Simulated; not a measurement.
# Ge (Fd-3m, 2 atoms in the cell): in-plane stress against strain, fitted and tested on a withheld row

System: Ge (Fd-3m, 2 atoms in the cell), 2 Ge in the cell. From the study “Ge (Fd-3m, 2 atoms in the cell): modes against biaxial strain in the (001) plane”.

Method: DFT LDA, scalar-relativistic, plane waves, PAW; PAW set soft_1. Settings shared by all rows: cutoff 420 eV, Gaussian occupations. At strain (%) -4, 2, 3 and 4 the gap on the mesh is under 0.05 eV, where mesh and smearing no longer suit, so these members are left out. The PAW files were made for PBE; the program adapts parts of them to the functional of the run, but their partial waves stay those of PBE, an approximation that was not tested in this session. Only the zone centre was solved, so an instability at another wavevector cannot show here. The k mesh is shifted off Γ, so the gap on the mesh misses a band edge that lies there.

Stress is positive in compression; energies are extrapolated to zero smearing, and E0 is that at rest; members with a gap under 0.05 eV are left out; the edges not held and the atoms are relaxed in each cell; all runs use 12×12×12 k points and Gaussian smearing of 0.015 eV.

Computed values, one withheld:

```tsv
strain (%)	in-plane stress (GPa)
-3	4.520
-2	?
-1	1.393
0	0.001
1	-1.282
```

What in-plane stress should the row at strain = -2 % hold? Fit a suitable law to the other rows.

**Law.** Hooke's law makes the stress proportional to the strain at first, and higher-order elasticity bends the line, so a parabola is fitted; stress is positive in compression. In symbols, σ = c0 + c1 x + c2 x², x in %, with in-plane stress in GPa.

**Fit.** Least squares on 4 rows gives c0 = -1.6364e-4, c1 = -1.33772 and c2 = 0.056318.

```tsv
strain (%)	computed	fit	computed − fit
-3	4.520	4.5199	0.0001
-1	1.393	1.3939	-0.0009
0	0.001	-0.0002	0.0012
1	-1.282	-1.2816	-0.0004
```

The slope at zero strain gives a biaxial modulus of −100 c1 = 134 GPa in the (001) plane.

**Prediction.** At strain = -2 % the law predicts 2.9005 GPa. The computed value is 2.897 GPa, 0.0035 below the prediction (0.1 % of it). The row lies between fitted rows, so this is an interpolation.

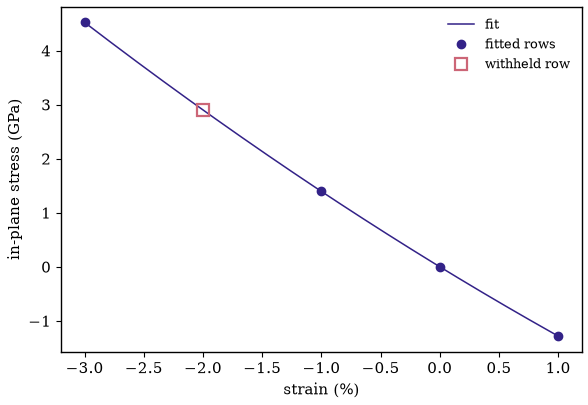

The rows, the fitted law and the withheld row.

Wall times in the study that this comes from, which may hold more runs than are used here (LDA, Ge, 2 atoms, cutoff 420 eV), all on 4 threads of Arm Neoverse V2, shared host:

| run | k-mesh | runs | wall time |
| --- | --- | --- | --- |
| cell relaxation | 14×14×14 | 1 | 3.9 s |
| cell relaxation | 12×12×12 | 5 | 5.3 to 17 s each |
| DFPT phonons | 12×12×12 | 5 | 15 to 43 s each |

[Logs are printed without paths, hosts, clocks, repeated set-up lines and the standing remarks that a program may print on its own settings, such as how far it seeks lower states.]

[Hosts, paths, dates, database ids (printed as entryN), source tags and the programs' standing remarks are cut or masked in the printed files.]
